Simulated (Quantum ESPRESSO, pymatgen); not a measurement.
# Lattice constants of Ru: measured and computed

Ruthenium, hexagonal, space group P6₃/mmc (No. 194), with a = 2.706 Å and c = 4.282 Å, as measured (Zapiski Vserossijskogo Mineralogicheskogo Obshchestva 127, 41 (1998)). The cell and the atoms were relaxed at zero pressure with seven functionals in Quantum ESPRESSO.

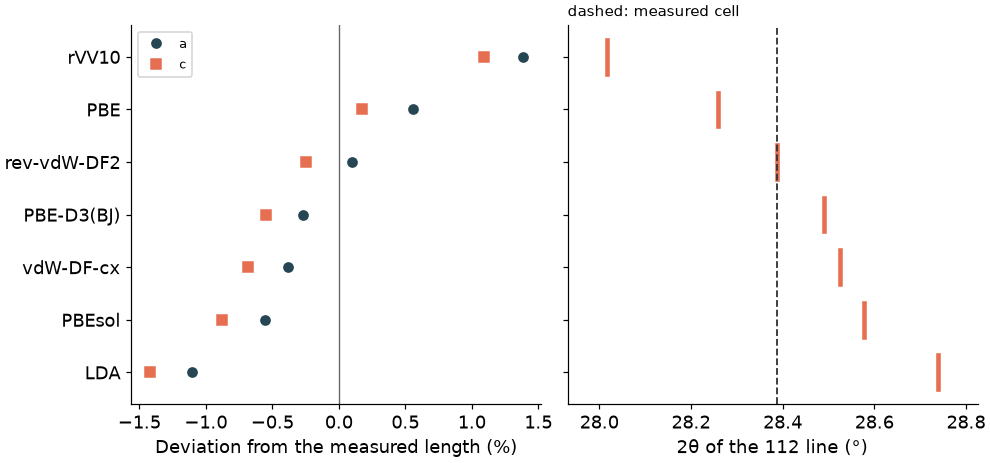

rev-vdW-DF2 comes closest to the measured volume (0.0 %); LDA gives the smallest cell (−3.6 %) and rVV10 the largest (+3.9 %). LDA, PBEsol and PBE follow in their usual order: LDA binds most strongly, PBE least. The dispersion correction in PBE-D3(BJ) makes the cell's volume 2.3 % smaller than with PBE alone. In a powder pattern that matters: with Ag Kα radiation (0.5609 Å) the (112) line stands at 28.39° for the measured cell and between 28.02° and 28.74° for the computed ones. The computed cells leave out thermal expansion and zero-point motion, which usually make a real cell slightly larger; the temperature of the measurement isn't recorded.

| functional | a (Å) | c (Å) | volume (%) |
| --- | --- | --- | --- |
| measured | 2.706 | 4.282 |  |
| LDA | 2.676 | 4.221 | −3.6 |
| PBEsol | 2.691 | 4.244 | −2.0 |
| vdW-DF-cx | 2.695 | 4.253 | −1.4 |
| PBE-D3(BJ) | 2.698 | 4.259 | −1.1 |
| rev-vdW-DF2 | 2.708 | 4.271 | 0.0 |
| PBE | 2.721 | 4.290 | +1.3 |
| rVV10 | 2.743 | 4.329 | +3.9 |

What the underlying runs cost (Ru), on shared hosts:

| program | run | level | atoms | k-mesh | cutoff | hardware | wall time |
| --- | --- | --- | --- | --- | --- | --- | --- |
| pymatgen | X-ray powder pattern | – | – | – | – | 4 threads of Arm Neoverse V1 | 2 s |
| Quantum ESPRESSO's pw.x | cell relaxation | PBE | 2 | 14×14×8 | 544.2 eV | 4 MPI ranks of Arm Neoverse V1 | 40 s |
| Quantum ESPRESSO's pw.x | cell relaxation | PBEsol | 2 | 14×14×8 | 544.2 eV | 4 MPI ranks of Arm Neoverse V1 | 43 s |
| Quantum ESPRESSO's pw.x | cell relaxation | LDA | 2 | 14×14×8 | 544.2 eV | 4 MPI ranks of Arm Neoverse V1 | 38 s |
| Quantum ESPRESSO's pw.x | cell relaxation | PBE-D3(BJ) | 2 | 14×14×8 | 544.2 eV | 4 MPI ranks of Arm Neoverse V1 | 33 s |
| Quantum ESPRESSO's pw.x | cell relaxation | vdW-DF-cx | 2 | 14×14×8 | 544.2 eV | 4 MPI ranks of Arm Neoverse V1 | 57 s |
| Quantum ESPRESSO's pw.x | cell relaxation | rVV10 | 2 | 14×14×8 | 544.2 eV | 4 MPI ranks of Arm Neoverse V1 | 46 s |
| Quantum ESPRESSO's pw.x | cell relaxation | rev-vdW-DF2 | 2 | 14×14×8 | 544.2 eV | 4 MPI ranks of Arm Neoverse V1 | 52 s |

[This study's Quantum ESPRESSO runs used version 7.5.]
